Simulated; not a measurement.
**BN: density, localisation and related maps**

```
B N
1.0
    -2.52279    0.00000    0.00000
     0.00000    4.36960    0.00000
     1.26139   -2.18480   -4.17449
B N
4 4
Direct
  0.02148 0.66906 0.99853
  0.52323 0.16456 0.00205
  0.73125 0.08646 0.50691
  0.22462 0.58049 0.49366
  0.16395 0.85734 0.37546
  0.66320 0.35070 0.37396
  0.96435 0.27376 0.88114
  0.45793 0.76762 0.86828
```

Space group P1; a point of a scan over the structure, not its minimum; a structure from a database of computed crystals, not necessarily the ambient phase; not relaxed (largest force 0.9 eV/Å); PAW files of the earlier set (soft_1).

Computed with DFT LDA, scalar-relativistic, plane waves, PAW.

The density is the valence pseudo-density of a PAW calculation; it isn't the true density close to the nuclei.

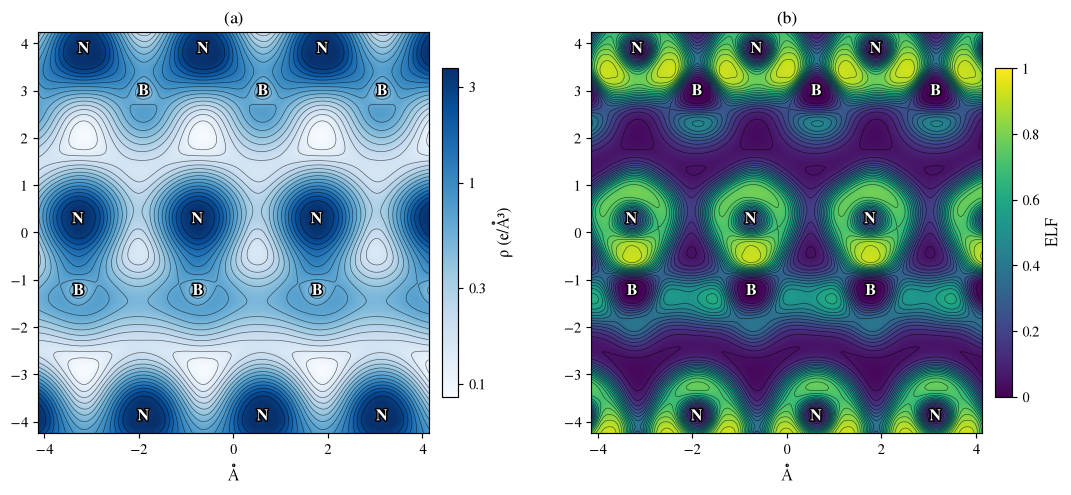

Figure 1. (a) valence charge density (pseudo); (b) electron localisation function on the (011) plane of the conventional cell.

Q: Describe what can be read from this map.

A: The section cuts through B and N sites. Atoms just off the plane (N, 0.9 Å away) can leave unmarked features too. B–N (1.55 Å): ρ is about 1.5 e/Å³ halfway; the ELF peaks at about 0.95 between the atoms: a shared but strongly polarised pair. Between the atoms the lowest density in this plane is 0.09 e/Å³.

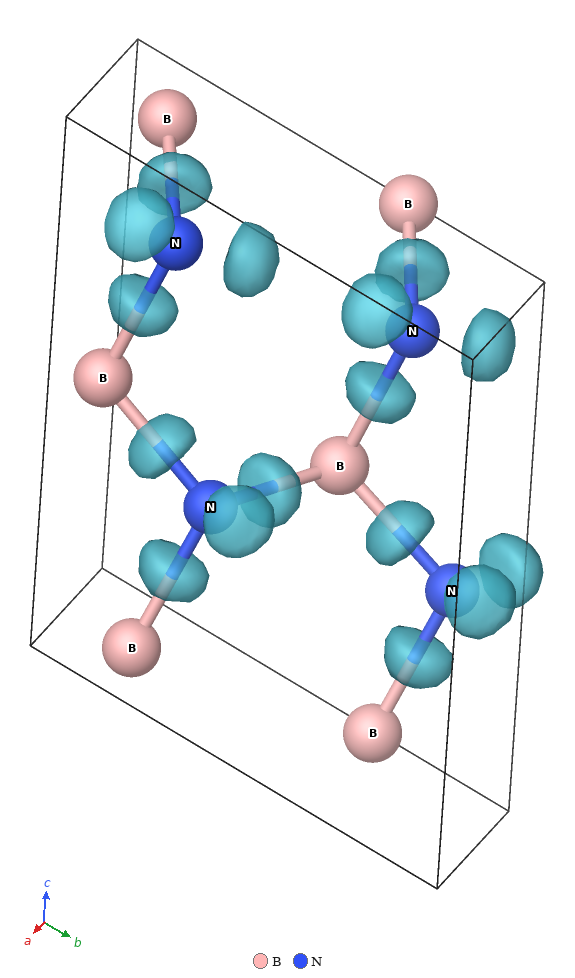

Figure 2. Isosurface of the electron localisation function at 0.85 (cyan), seen slightly off an axis. Only the valence region is drawn (cores and ρ < 0.01 e/Å³ removed). Sticks mark near contacts.

Q: What do the ELF domains correspond to?

A: The ELF exceeds this value in 16 regions between bonded B–N atoms (shared pairs), counted in one cell of 8 atoms. Regions shared between cells count once. Along the contacts the grid gives the following. B–N (1.54 Å): the ELF peaks at about 0.95 between the atoms, as expected for a shared but strongly polarised pair.

Q: Metal or insulator at this level of theory?

A: It is gapped, with a Kohn–Sham gap of 4.9 eV on the k-point mesh, an upper bound to the gap of this method.

Cost: the LDA single point behind this (8 atoms in its input) took 98 s of wall time on 2 threads of Arm Neoverse N1, with a peak memory of 0.89 GiB. The command was `dft run input.yaml --threads 2 --pin off --max-ram 4096MiB --backend cpu --events-out ev --progress --plain --runs-dir out`. The host was shared, so the time is rough. The program was a development build.
